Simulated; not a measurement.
# W on the Na site in Na₄WO₅: how the atoms around it move

W on the Na site in Na₄WO₅, a crystal with space group P1̄: charge state +4, in a supercell of 60 atoms whose total spin moment was set to 1 μB. The atoms were relaxed with PBEsol.

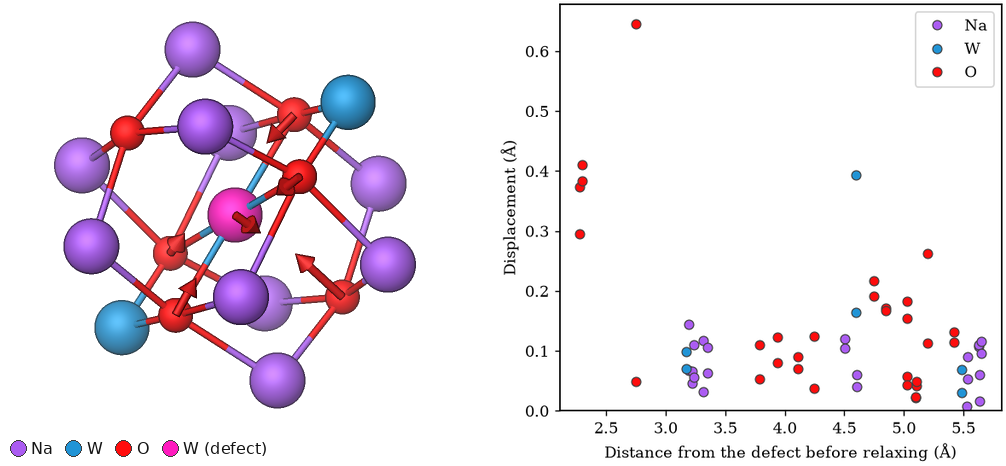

Left: the surroundings of the defect before relaxing, with arrows 2 times as long as the displacements. Right: how far each other atom moves.

The nearest neighbours of the W atom are four O. Their distance from it shrinks from 2.29 to 1.98 Å on average. One O from farther out comes as near as that, 1.76 Å away. W itself leaves the site's centre by 0.35 Å. The largest displacement of another atom is 0.65 Å; beyond 4.2 Å, half the shortest distance between a defect and its periodic image, no atom moves by more than 0.40 Å.

Measured cost: 1.7 min on 4 threads of AMD EPYC 9R45 (Zen 5), shared host (relaxation of atoms, PBEsol, spin-polarised, Na23W7O30, 60 atoms, charge +4, k-mesh 1×1×1, cutoff 420 eV).
